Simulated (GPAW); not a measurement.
# The Zn K edge of ZnO, by direction of the field

Zincite (ZnO), hexagonal, space group P6₃mc (No. 186); a = 3.249 Å and c = 5.206 Å. Nearest to the absorbing atom are four O at 1.97 Å. GPAW gave the spectrum, with revPBE and dipole transitions into the empty bands. One of the 12 atoms of the repeated cell carries a full core hole. Each line is drawn as a Gaussian of 1.67 eV full width that widens to 3.5 eV at 25 eV.

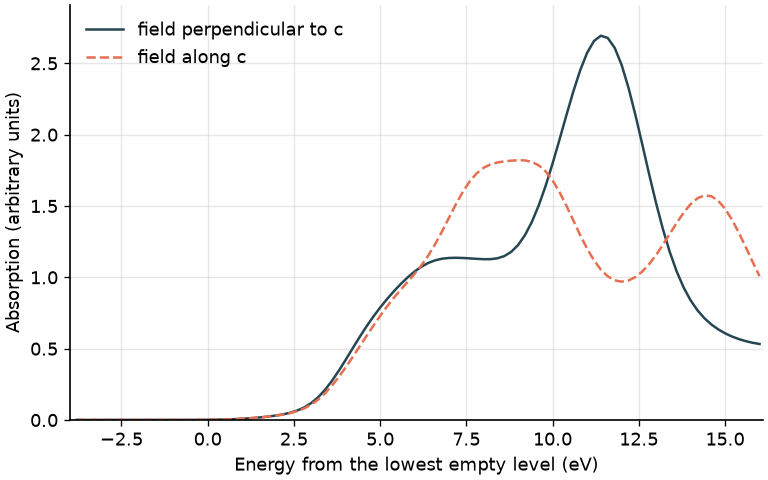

The highest maximum belongs to the field perpendicular to c, at 11.4 eV; the curve for the field along c peaks at 9.0 eV with 68 % of that height. The 1s level is round, so the dependence on direction comes from the empty p states alone. The curves are means over the equivalent atoms of the cell. The holes repeat every 5.6 Å, close enough that they may still act on each other.

Values given without a source come from calculations.

Run times and hardware (GPAW, revPBE, ZnO, cutoff 500 eV), all on 4 MPI ranks of Arm Neoverse V2, shared host:

| run | atoms | k-mesh | spectrum's k-mesh | empty bands | core hole | wall time |
| --- | --- | --- | --- | --- | --- | --- |
| SCF | 4 | 9×9×5 | – | – | – | 17 s |
| core-level spectrum | 12 | 4×4×4 | 5×5×5 | 88 | FCH | 3.3 min |
